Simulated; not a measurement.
# CaPb: how the settings move a relaxation

Aim: see which settings change the result for CaPb, by how much, and at what cost.

Program: an electronic-structure code. Level of theory: reference: DFT, r2SCAN, PAW with the program's default frozen-core files, scalar-relativistic; relaxation of cell and atoms. These are calculated values, not measurements.

## Step 1: Starting point

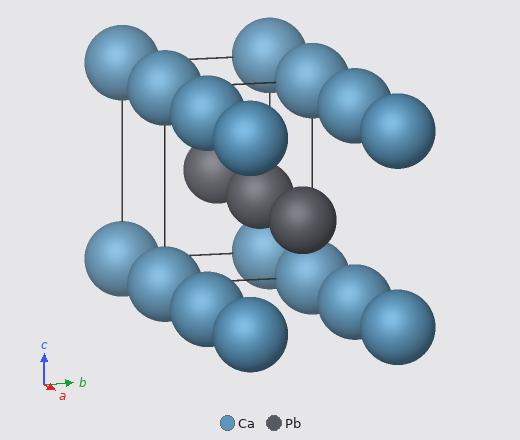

The starting structure, seen slightly off an axis (calcium blue, lead dark grey). 3×1×1 cells are drawn. Atoms on the faces are drawn again on the opposite ones.

Structure file:

```cif
data_structure
_symmetry_space_group_name_H-M 'P4/mmm'
_symmetry_Int_Tables_number 123
_cell_length_a 3.5666
_cell_length_b 3.5666
_cell_length_c 4.6275
_cell_angle_alpha 90.000
_cell_angle_beta 90.000
_cell_angle_gamma 90.000
_cell_volume 58.87
loop_
_atom_site_label
_atom_site_type_symbol
_atom_site_symmetry_multiplicity
_atom_site_Wyckoff_symbol
_atom_site_fract_x
_atom_site_fract_y
_atom_site_fract_z
_atom_site_occupancy
Ca1 Ca 1 a 0.00000 0.00000 0.00000 1
Pb1 Pb 1 d 0.50000 0.50000 0.50000 1
```

## Step 2: Baseline

Input file input.yaml:

```yaml
crystal:
  lattice:
    - [3.5666355947, 0.0, 0.0]
    - [0.0, 3.5666355947, 0.0]
    - [0.0, 0.0, 4.62751189]
  atoms:
    - { symbol: Ca, position: [0.0, 0.0, 0.0] }
    - { symbol: Pb, position: [0.5, 0.5, 0.5] }
kpoints:
  mp_grid: { grid: [12, 12, 8] }
scf:
  occupations: { method: fermi_dirac, width: 0.08 }
hamiltonian:
  xc: r2scan
  pseudopotentials: { kind: paw }
relax:
  f_tol: 0.002
  max_steps: 80
  cell: {}
output:
  forces: true
  stress: true
```

Started as:

```bash
$ dft run input.yaml --threads 1 --pin off --max-ram 3072MiB --backend cpu --events-out ev --progress --plain --runs-dir out
```

From the output:

```text
[...]
Basis set: ecut = 500 eV, 1513 PW (Γ), exchange–correlation on 108×108×144 points (64 copies of the dense FFT grid, shifted against one another)
[...]
k-points: 140 of 1152
[...]
SCF iter   1: F=—  HF=-13743.808306 eV  |F-HF|=—  |Δ(HF+E_count)|=         —  Δρ=7.45e-3  dr2=4.74e-2  dr2_τ=8.52e-3  ethr=1.77e-3  ⟨swp⟩=7.8  Hψ=14558  notcnv=0
preconditioner: auto → Kerker (q_TF=auto, 2.349 Å⁻¹)  [metal: Δε(μ)=0.067 eV  Ē_g=15.166 eV  σ=0.080 eV  W_gap=0.21  n_scr=14 (ndim 8)  ℏωp=19.4 eV  f_vac=0.000  D(μ)=0.54/eV (n_scr^D=0)]
SCF iter   2: F=—  HF=-13743.858532 eV  |F-HF|=—  |Δ(HF+E_count)|=   5.02e-2  Δρ=4.25e-3  dr2=2.12e-2  dr2_τ=1.83e-4  ethr=1.97e-4  ⟨swp⟩=2.0  Hψ=4348  notcnv=0
[...]
relax step   1: F+E_penalty+E_count = -13743.85410337 eV  Δ(F+E_penalty+E_count) = +0.000e0 eV  max|allowed force component| = 2.677e-29 eV/Å  Δτ_max = 0.0000 Å  P = -0.068 GPa  Ω = 58.866 Å³  (7 SCF iters, dr2 threshold 1.00e-7 eV, accepted)
[...]
Basis set: ecut = 500 eV, 1489 PW (Γ), exchange–correlation on 108×108×144 points (64 copies of the dense FFT grid, shifted against one another)
[...]
relax step   2: F+E_penalty+E_count = -13743.85428824 eV  Δ(F+E_penalty+E_count) = -1.849e-4 eV  max|allowed force component| = 7.889e-31 eV/Å  Δτ_max = 0.0000 Å  P = +0.027 GPa  Ω = 58.756 Å³  energy of the carried Pulay correction = +7.247e-6 eV  (4 SCF iter
[...]
SCF iter   5: F=—  HF=-13743.854280 eV  |F-HF|=—  |Δ(HF+E_count)|=  2.55e-11  Δρ=2.35e-7  dr2=6.50e-11  dr2_τ=1.89e-12  ethr=1.99e-12  ⟨swp⟩=2.0  Hψ=2658  notcnv=0
SCF iter   6: F=-13743.854280 eV  HF=-13743.854280 eV  |F-HF|=2.00e-11  |Δ(HF+E_count)|=  7.28e-12  Δρ=7.10e-8  dr2=3.94e-12  dr2_τ=1.18e-13  ethr=1.00e-12  ⟨swp⟩=6.0  Hψ=9674  notcnv=0
[...]
relax step   3: F+E_penalty+E_count = -13743.85428047 eV  Δ(F+E_penalty+E_count) = +7.770e-6 eV  max|allowed force component| = 7.913e-30 eV/Å  Δτ_max = 0.0000 Å  P = +0.027 GPa  Ω = 58.756 Å³  stress off target by 2.71e-2 GPa  SCF on the basis re-selected at 
[...]
SCF converged after 6 iterations
Free energy (F): -13743.854280 eV
[...]
E sigma→0 (E₀):  -13743.848256 eV
[...]
Fermi energy:    9.596246 eV
[...]
  P = ⅓ Tr σ = 0.0270 GPa (0.270 kbar)
--- Relaxed structure (2 steps of the walk, 2 accepted, 1 SCFs on fresh bases) ---
[...]
```

Run time: 43 s. Hardware: 1 thread of Arm Neoverse V2, shared host; peak memory 0.55 GiB.

## Step 3: Variant: occupations.method methfessel_paxton, occupations.width 0.001, chi_scale 0.0, eigensolver.kind davidson

input.yaml, as its differences from that of step 2:

```diff
@@ -11,3 +11,5 @@
 scf:
-  occupations: { method: fermi_dirac, width: 0.08 }
+  occupations: { method: methfessel_paxton, width: 0.001 }
+  initial_density: { chi_scale: 0.0 }
+  eigensolver: { kind: davidson }
 hamiltonian:
```

Started as:

```bash
$ dft run input.yaml --threads 1 --pin off --max-ram 3072MiB --backend cpu --events-out ev --progress --plain --runs-dir out
```

What it wrote:

```text
Engine: dft
Pseudopotentials: kind: paw
Pseudopotential: Ca, paw, valence charge 10, recommended cutoff 500 eV (meta_gga), Ca.paw
Pseudopotential: Pb, paw, valence charge 14, recommended cutoff 500 eV (meta_gga), Pb.paw
Functional definition: r2SCAN
  parameter k0 = 0.174
  parameter k1 = 0.065
  parameter a1 = 4.9479
  exchange = r2scan_x(k0 = k0, k1 = k1, a1 = a1)
  correlation = r2scan_c
Crystal: 2 atoms, lattice volume = 58.866 Å³
Basis set: ecut = 500 eV, 1513 PW (Γ), exchange–correlation on 108×108×144 points (64 copies of the dense FFT grid, shifted against one another)
Bands: 16, of which v1, the nominal top of the filled ones, is band 12 counted from 1 (11 counted from 0)
Symmetry: 16 space group operations
Space group: P4/mmm (ITA 123), of the structure as read, at distance tolerance 3.9e-5 Å
k-points: 140 of 1152
Non-local potential: Ca, projectors of the file, l = 0: 3, l = 1: 2, l = 2: 2
Non-local potential: Pb, projectors of the file, l = 0: 2, l = 1: 2, l = 2: 2, l = 3: 2
PAW form: soft (Blöchl's): semilocal exchange-correlation on the pseudo side does not see the compensation charge
PAW frozen core: Ca, regenerated for the run's functional (the file was generated under x = pbe(κ = 0.804, μ = 0.2195149727645171), c = pbe(β = 0.06672455060314922))
PAW frozen core: Pb, regenerated for the run's functional (the file was generated under x = pbe(κ = 0.804, μ = 0.2195149727645171), c = pbe(β = 0.06672455060314922))
PAW one-centre angular grid: Ca, 302 points (default); XC on 160 Gauss nodes
PAW one-centre angular grid: Pb, 590 points (default); XC on 160 Gauss nodes
Initial density: superposition of atomic densities (chi_scale 0, normalization cell)
Initial wavefunctions: pseudopotential atomic-orbital guess
Functional: x = r2scan, c = r2scan; τ floored in thin density (d = 2e-4 eV/Å³)
iter 1 solved again at ethr=5.06e-4 eV; its pass at ethr=1.00e-1 eV (dr2=1.21e-1 eV) is discarded
SCF iter   1: F=—  HF=-13743.656888 eV  |F-HF|=—  |Δ(HF+E_count)|=         —  Δρ=1.65e-2  dr2=1.21e-1  dr2_τ=6.63e-3  ethr=5.06e-4  ⟨swp⟩=7.6  Hψ=15291  notcnv=1
preconditioner: auto → none  [insulator: Δε(μ)=0.057 eV  Ē_g=14.752 eV  σ=0.001 eV  W_gap=0.75  n_scr=14 (ndim 8)  ℏωp=19.4 eV  f_vac=0.000  D(μ)=9.98/eV (n_scr^D=156)  ε∞_Penn≈2.7]
SCF iter   2: F=—  HF=-13743.810332 eV  |F-HF|=—  |Δ(HF+E_count)|=   1.53e-1  S|Δr|=    0.00e0  Δρ=1.00e-2  dr2=4.19e-2  dr2_τ=1.96e-3  ethr=5.05e-4  ⟨swp⟩=4.2  Hψ=5482  notcnv=0  defer=7
SCF iter   3: F=—  HF=-13743.851332 eV  |F-HF|=—  |Δ(HF+E_count)|=   4.10e-2  S|Δr|=    0.00e0  Δρ=2.93e-3  dr2=1.02e-2  dr2_τ=4.14e-4  ethr=1.75e-4  ⟨swp⟩=6.3  Hψ=6526  notcnv=0  defer=47
automatic band count: iteration 3 solves 15 bands in place of 16: the levels show a gap, and the empty bands left out lie too high to hold charge; the band table lists the bands solved (type scf.n_extra_bands for more)
iter 4 solved again at ethr=4.92e-7 eV; its pass at ethr=4.26e-5 eV (dr2=1.18e-4 eV) is discarded
SCF iter   4: F=—  HF=-13743.847911 eV  |F-HF|=—  |Δ(HF+E_count)|=   3.42e-3  S|Δr|=    0.00e0  Δρ=4.69e-4  dr2=1.19e-4  dr2_τ=1.89e-5  ethr=4.92e-7  ⟨swp⟩=5.5  Hψ=12620  notcnv=0  defer=68
SCF iter   5: F=—  HF=-13743.847969 eV  |F-HF|=—  |Δ(HF+E_count)|=   5.80e-5  S|Δr|=    0.00e0  Δρ=1.24e-4  dr2=7.56e-6  dr2_τ=4.94e-7  ethr=4.92e-7  ⟨swp⟩=5.3  Hψ=5824  notcnv=0  defer=50
SCF iter   6: F=—  HF=-13743.847986 eV  |F-HF|=—  |Δ(HF+E_count)|=   1.74e-5  S|Δr|=    0.00e0  Δρ=1.91e-5  dr2=2.09e-7  dr2_τ=3.74e-8  ethr=3.15e-8  ⟨swp⟩=6.3  Hψ=7120  notcnv=0  defer=114
SCF iter   7: F=-13743.847987 eV  HF=-13743.847987 eV  |F-HF|=2.52e-8  |Δ(HF+E_count)|=   3.67e-7  S|Δr|=    0.00e0  Δρ=5.09e-6  dr2=1.33e-8  dr2_τ=8.73e-10  ethr=8.69e-10  ⟨swp⟩=4.6  Hψ=5624  notcnv=0  defer=43
SCF 1 converged in 7 iterations: F = -13743.847987 eV  dr2 = 1.33e-8
  Residual-converged pass: ⟨swp⟩=4.0  Hψ=5581  notcnv=0  max |occ|·‖R‖ = 6.6e-6 eV (tolerance 6.7e-6 eV)  dr2=1.32e-8  dr2_τ=8.63e-10  dr2_onsite=5.13e-10  max |Δocc| = 0.0e0
relax step   1: F+E_penalty+E_count = -13743.84798659 eV  Δ(F+E_penalty+E_count) = +0.000e0 eV  max|allowed force component| = 2.061e-29 eV/Å  Δτ_max = 0.0000 Å  P = -0.080 GPa  Ω = 58.866 Å³  (7 SCF iters, dr2 threshold 1.00e-7 eV, accepted)
Crystal: 2 atoms, lattice volume = 58.746 Å³
Initial density: handed on by an earlier stage of this run
Initial wavefunctions: those handed on with the density
iter 1 solved again at ethr=3.95e-7 eV; its pass at ethr=1.00e-1 eV (dr2=9.48e-5 eV) is discarded
SCF iter   1: F=—  HF=-13743.847882 eV  |F-HF|=—  |Δ(HF+E_count)|=         —  Δρ=8.19e-5  dr2=8.92e-6  dr2_τ=8.48e-5  ethr=3.95e-7  ⟨swp⟩=9.5  Hψ=13346  notcnv=6
automatic band count: iteration 1 solves 15 bands in place of 16: the levels show a gap, and the empty bands left out lie too high to hold charge; the band table lists the bands solved (type scf.n_extra_bands for more)
preconditioner: auto → none  [insulator: Δε(μ)=0.017 eV  Ē_g=14.506 eV  σ=0.001 eV  W_gap=0.75  n_scr=14 (ndim 8)  ℏωp=19.4 eV  f_vac=0.000  D(μ)=4.99/eV (n_scr^D=56)  ε∞_Penn≈2.8]
iter 2 solved again at ethr=3.10e-9 eV; its pass at ethr=3.72e-8 eV (dr2=7.44e-7 eV) is discarded
SCF iter   2: F=—  HF=-13743.848032 eV  |F-HF|=—  |Δ(HF+E_count)|=   1.50e-4  S|Δr|=    0.00e0  Δρ=4.66e-5  dr2=7.36e-7  dr2_τ=6.53e-8  ethr=3.10e-9  ⟨swp⟩=2.7  Hψ=11422  notcnv=0  defer=27
SCF iter   3: F=—  HF=-13743.848033 eV  |F-HF|=—  |Δ(HF+E_count)|=   4.56e-7  S|Δr|=    0.00e0  Δρ=1.81e-5  dr2=1.00e-7  dr2_τ=7.63e-9  ethr=3.06e-9  ⟨swp⟩=4.3  Hψ=4753  notcnv=0  defer=23
SCF iter   4: F=-13743.848033 eV  HF=-13743.848033 eV  |F-HF|=9.10e-9  |Δ(HF+E_count)|=   1.48e-7  S|Δr|=    0.00e0  Δρ=4.89e-6  dr2=8.49e-9  dr2_τ=7.68e-10  ethr=4.18e-10  ⟨swp⟩=4.0  Hψ=4666  notcnv=0  defer=7
SCF 2 converged in 4 iterations: F = -13743.848033 eV  dr2 = 8.49e-9
  Residual-converged pass: ⟨swp⟩=4.0  Hψ=5539  notcnv=0  max |occ|·‖R‖ = 5.2e-6 eV (tolerance 5.2e-6 eV)  dr2=8.63e-9  dr2_τ=8.76e-10  dr2_onsite=1.52e-9  max |Δocc| = 4.0e-120
relax step   2: F+E_penalty+E_count = -13743.84803298 eV  Δ(F+E_penalty+E_count) = -4.638e-5 eV  max|allowed force component| = 1.584e-30 eV/Å  Δτ_max = 0.0000 Å  P = +0.007 GPa  Ω = 58.746 Å³  energy of the carried Pulay correction = +7.819e-6 eV  (4 SCF iters, dr2 threshold 6.08e-8 eV, accepted)
Crystal: 2 atoms, lattice volume = 58.756 Å³
iter 1 solved again at ethr=1.39e-7 eV; its pass at ethr=1.00e-1 eV (dr2=3.33e-5 eV) is discarded
SCF iter   1: F=—  HF=-13743.848031 eV  |F-HF|=—  |Δ(HF+E_count)|=         —  Δρ=1.98e-5  dr2=5.71e-7  dr2_τ=4.63e-6  ethr=1.39e-7  ⟨swp⟩=7.7  Hψ=11497  notcnv=5
automatic band count: iteration 1 solves 15 bands in place of 16: the levels show a gap, and the empty bands left out lie too high to hold charge; the band table lists the bands solved (type scf.n_extra_bands for more)
preconditioner: auto → none  [insulator: Δε(μ)=0.022 eV  Ē_g=14.509 eV  σ=0.001 eV  W_gap=0.75  n_scr=14 (ndim 8)  ℏωp=19.4 eV  f_vac=0.000  D(μ)=4.99/eV (n_scr^D=56)  ε∞_Penn≈2.8]
iter 2 solved again at ethr=1.23e-10 eV; its pass at ethr=2.38e-9 eV (dr2=2.96e-8 eV) is discarded
SCF iter   2: F=—  HF=-13743.848038 eV  |F-HF|=—  |Δ(HF+E_count)|=   7.55e-6  S|Δr|=    0.00e0  Δρ=1.01e-5  dr2=2.95e-8  dr2_τ=3.40e-9  ethr=1.23e-10  ⟨swp⟩=3.0  Hψ=10947  notcnv=0  defer=12
iter 3 closing phase opened: the close's accurate solve read dr2=6.64e-9 eV against 6.43e-9 eV; the close is withheld, and while its budget lasts the loop goes on, solving accurately
SCF iter   3: F=-13743.848038 eV  HF=-13743.848038 eV  |F-HF|=4.50e-9  |Δ(HF+E_count)|=   1.74e-8  S|Δr|=    0.00e0  Δρ=4.69e-6  dr2=6.41e-9  dr2_τ=3.02e-10  ethr=1.23e-10  ⟨swp⟩=2.7  Hψ=9732  notcnv=0  defer=10
SCF iter   4: F=—  HF=-13743.848038 eV  |F-HF|=—  |Δ(HF+E_count)|=  3.60e-10  S|Δr|=    0.00e0  Δρ=4.74e-6  dr2=6.64e-9  dr2_τ=3.12e-10  ethr=1.00e-12  ⟨swp⟩=1.0  Hψ=2100  notcnv=0
SCF iter   5: F=-13743.848038 eV  HF=-13743.848038 eV  |F-HF|=3.64e-12  |Δ(HF+E_count)|=   5.84e-9  S|Δr|=    0.00e0  Δρ=4.70e-7  dr2=1.48e-10  dr2_τ=1.55e-11  ethr=1.00e-12  ⟨swp⟩=4.8  Hψ=6033  notcnv=0
SCF 3 converged in 5 iterations: F = -13743.848038 eV  dr2 = 1.48e-10
  Residual-converged pass: the last iteration was solved by the pass's rule, and is the pass (adopted: true)  max |occ|·‖R‖ = 1.7e-6 eV (tolerance 1.7e-6 eV)  dr2=1.48e-10  dr2_τ=1.55e-11  dr2_onsite=1.47e-11
relax step   3: F+E_penalty+E_count = -13743.84803815 eV  Δ(F+E_penalty+E_count) = -5.172e-6 eV  max|allowed force component| = 6.459e-30 eV/Å  Δτ_max = 0.0000 Å  P = -0.002 GPa  Ω = 58.756 Å³  energy of the carried Pulay correction = +7.162e-6 eV  (5 SCF iters, dr2 threshold 6.43e-9 eV, accepted)
Initial wavefunctions: pseudopotential atomic-orbital guess (no wavefunctions were taken with the density)
iter 1 solved again at ethr=2.22e-6 eV; its pass at ethr=1.00e-1 eV (dr2=5.33e-4 eV) is discarded
SCF iter   1: F=—  HF=-13743.848030 eV  |F-HF|=—  |Δ(HF+E_count)|=         —  Δρ=3.84e-6  dr2=1.07e-8  dr2_τ=1.60e-9  ethr=2.22e-6  ⟨swp⟩=13.5  Hψ=22568  notcnv=3
eigensolver tolerance schedule: the retry pair's looser diagonalisation over-reported the residual by 49990.44 of it (diagonalisation noise at an unbounded share of the residual, at the tolerance the schedule requests for it); recorded, not acted on — ethr = c·dr2/N_el stays at c = 1.0e-1
preconditioner: auto → none  [insulator: Δε(μ)=0.022 eV  Ē_g=14.854 eV  σ=0.001 eV  W_gap=0.75  n_scr=14 (ndim 8)  ℏωp=19.4 eV  f_vac=0.000  D(μ)=4.99/eV (n_scr^D=56)  ε∞_Penn≈2.7]
SCF iter   2: F=—  HF=-13743.848031 eV  |F-HF|=—  |Δ(HF+E_count)|=   6.71e-7  S|Δr|=    0.00e0  Δρ=2.97e-6  dr2=1.15e-8  dr2_τ=1.26e-9  ethr=4.44e-11  ⟨swp⟩=7.8  Hψ=10285  notcnv=0  defer=35
SCF iter   3: F=—  HF=-13743.848031 eV  |F-HF|=—  |Δ(HF+E_count)|=   3.92e-9  S|Δr|=    0.00e0  Δρ=1.88e-6  dr2=4.23e-9  dr2_τ=2.84e-10  ethr=4.44e-11  ⟨swp⟩=2.2  Hψ=4000  notcnv=0  defer=24
iter 4 solved again at ethr=1.03e-12 eV; its pass at ethr=1.76e-11 eV (dr2=2.48e-10 eV) is discarded
SCF iter   4: F=—  HF=-13743.848031 eV  |F-HF|=—  |Δ(HF+E_count)|=  7.68e-10  S|Δr|=    0.00e0  Δρ=5.56e-7  dr2=2.24e-10  dr2_τ=2.71e-11  ethr=1.03e-12  ⟨swp⟩=4.0  Hψ=9289  notcnv=0  defer=13
eigensolver tolerance schedule: the retry pair's looser diagonalisation over-reported the residual by 0.11 of it (diagonalisation noise at 0.12 of the residual, at the tolerance the schedule requests for it); recorded, not acted on — ethr = c·dr2/N_el stays at c = 1.0e-1
SCF iter   5: F=—  HF=-13743.848031 eV  |F-HF|=—  |Δ(HF+E_count)|=  3.64e-12  S|Δr|=    0.00e0  Δρ=3.37e-7  dr2=1.58e-10  dr2_τ=7.19e-12  ethr=1.00e-12  ⟨swp⟩=3.0  Hψ=4104  notcnv=0
SCF iter   6: F=—  HF=-13743.848031 eV  |F-HF|=—  |Δ(HF+E_count)|=  4.91e-11  S|Δr|=    0.00e0  Δρ=2.03e-7  dr2=5.72e-11  dr2_τ=2.70e-12  ethr=1.00e-12  ⟨swp⟩=2.5  Hψ=3993  notcnv=0
SCF iter   7: F=-13743.848031 eV  HF=-13743.848031 eV  |F-HF|=5.46e-12  |Δ(HF+E_count)|=  1.09e-11  S|Δr|=    0.00e0  Δρ=6.96e-8  dr2=6.32e-12  dr2_τ=3.30e-13  ethr=1.00e-12  ⟨swp⟩=3.2  Hψ=4159  notcnv=0
SCF 4 converged in 7 iterations: F = -13743.848031 eV  dr2 = 6.32e-12
  Residual-converged pass: ⟨swp⟩=5.8  Hψ=7786  notcnv=0  max |occ|·‖R‖ = 1.0e-8 eV (tolerance 1.0e-8 eV)  dr2=2.59e-12  dr2_τ=1.85e-13  dr2_onsite=1.07e-13  max |Δocc| = 2.2e-216
relax step   4: F+E_penalty+E_count = -13743.84803089 eV  Δ(F+E_penalty+E_count) = +7.261e-6 eV  max|allowed force component| = 6.557e-30 eV/Å  Δτ_max = 0.0000 Å  P = -0.002 GPa  Ω = 58.756 Å³  stress off target by 3.03e-3 GPa  SCF on the basis re-selected at this cell (its energy is not comparable with the rows above)  (7 SCF iters)
basis re-selected at this cell: Δ(F+E_penalty+E_count) = +7.261e-6 eV, ΔP = -0.000 GPa vs the last step (what re-selecting the basis moved, of the pressure what is left beyond the Pulay correction that the steps carried, after the strain that the cell walked since its last selection, with what the two solves' SCF thresholds leave and, on support functions, any second-order correction that the steps lacked; it is no measure of the basis error at this ecutwfc). This SCF's stress stands 3.03e-3 GPa from its target on what of the cell is left free (relax.cell.stress_tol is 5.00e-2 GPa) and its largest allowed force component is 6.56e-30 eV/Å (relax.f_tol is 2.00e-3 eV/Å): within both
SCF converged after 7 iterations
Stability not checked: this state was not tested for a lower state beside it, because cold or Methfessel-Paxton smearing, or corrected tetrahedra, fill the levels in a way that the test cannot read (fill_not_monotonic; see scf.lower_state_search)
Free energy (F): -13743.848031 eV
Harris-Foulkes:  -13743.848031 eV  (|F-HF|=5.46e-12)
Internal energy: -13743.848030 eV  (E = F + TS)
E sigma→0 (E₀):  -13743.848031 eV
Entropy (-TS):   -0.000001 eV (-0.000 meV/atom)
Fermi energy:    9.650986 eV
--- Per-component energies (eV) ---
  E_band       = -195.942432
  E_kinetic    = 568.802106
  E_local      = -1773.851552  (includes V_loc(G=0)·N_el)
  E_nonlocal   = 413.312168
  E_hartree    = 661.185882
  E_xc         = -344.064225
  E_vxc        = -338.386658  (∫ρ·V_xc dr)
  E_paw        = -11300.983087  (= ΣΔE_a)
  E_vpaw       = -410.715987  (= ΣTr[D̂ρ^β])
  E_aug_tail   = 0.000015  (compensation charges beyond the density's cutoff)
  E_vtau       = 22.525720  (kinetic-family band-sum trace: ∫τ·v_τ [+ j·A + Jᵃ·Aᵃ] dr)
  E_ewald      = -1968.994175
  E_core_change = 0.744837  (= ΣΔE_core)
  E_smearing   = -0.000001  (= −TS)
  E_closure    = -0.000000  (closes the sum)
  Σ components = -13743.848031   (vs F -13743.848031, Δ=0.00e0)
--- Forces (eV/Å), atoms counted from 1 ---
  atom   1  Ca     0.00000000    -0.00000000     0.00000000
  atom   2  Pb     0.00000000     0.00000000     0.00000000
  max |Σ_I F_I| component: 1.21e-29 eV/Å
--- Stress (GPa, compression-positive) ---
       -0.003034       0.000000       0.000000
        0.000000      -0.003034       0.000000
        0.000000       0.000000      -0.000309
  P = ⅓ Tr σ = -0.0021 GPa (-0.021 kbar)
--- Relaxed structure (3 steps of the walk, 3 accepted, 1 SCFs on fresh bases) ---
  F+E_penalty+E_count = -13743.84803089 eV   max|allowed force component| = 6.557e-30 eV/Å   (the final SCF, on the basis selected at the relaxed cell)
  cell:  # Å, volume = 58.7560 Å³
    - [3.5658261396847557, -2.7590796861676636e-36, 0.0]
    - [-2.7590796861676636e-36, 3.5658261396847557, 0.0]
    - [0.0, 0.0, 4.620958097073773]
  atoms:
    - { symbol: Ca, position: [1.256727927116218e-88, 8.1736020197053e-37, 0.0] }
    - { symbol: Pb, position: [0.5, 0.5, 0.49999999999999994] }
```

It took 68 s on 1 thread of Arm Neoverse V2, shared host; peak memory 0.5 GiB.

Changing the smearing, start and solver hardly moves the energy: +0.1 meV/atom. Cost: 23 SCF cycles against 17, 68 s against 43 s.

## Step 4: All runs together

| run | ending | energy change | pressure (GPa) | gap (eV) | force (eV/Å) | cycles | time |
| --- | --- | --- | --- | --- | --- | --- | --- |
| reference | converged | 0 | 0.0 | 0.00 | 0.00 | 17 | 43 s |
| 1: occupations.method methfessel_paxton, occupations.width 0.001, chi_scale 0.0, eigensolver.kind davidson | converged | +0.1 meV/atom (σ→0) | 0.0 | 0.00 | 0.00 | 23 | 68 s |

Changing the smearing, start and solver leaves the energy as it was (+0.1 meV/atom). Cost: 23 SCF cycles against 17, 68 s against 43 s.
